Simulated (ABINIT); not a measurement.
# The crystal structure of Tl₂S

Tl₂S in the trigonal space group P3̄m1, a = 4.173 Å and c = 5.776 Å. Cell and atoms were relaxed with PBEsol in ABINIT.

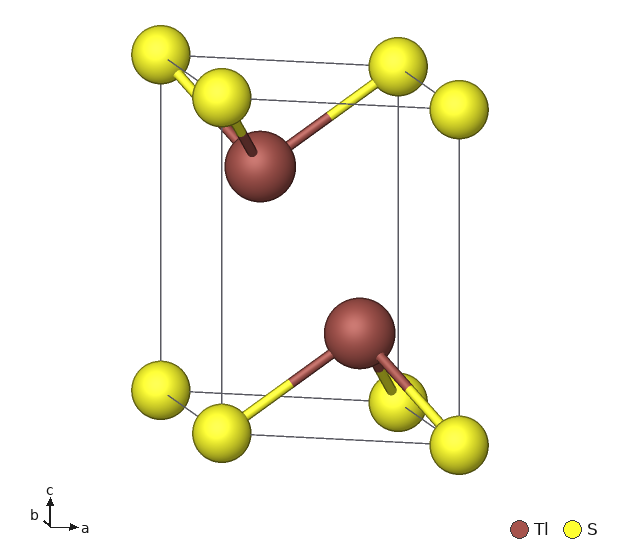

Thin lines mark the conventional cell.

Around each Tl lie three S, 2.90 Å away. Each S is bound to six Tl. The bonds drawn link the atoms into layers; none run from one layer to the next.

The conventional cell holds 1 formula unit in 87.1 Å³, which makes a density of 8.40 g/cm³.

Measured cost: 23 min on 4 MPI ranks of Arm Neoverse V1, shared host (ABINIT, relax cell and atoms, PBEsol, Tl2S, 3 atoms, k-mesh 9×9×4, cutoff 31 Ha).
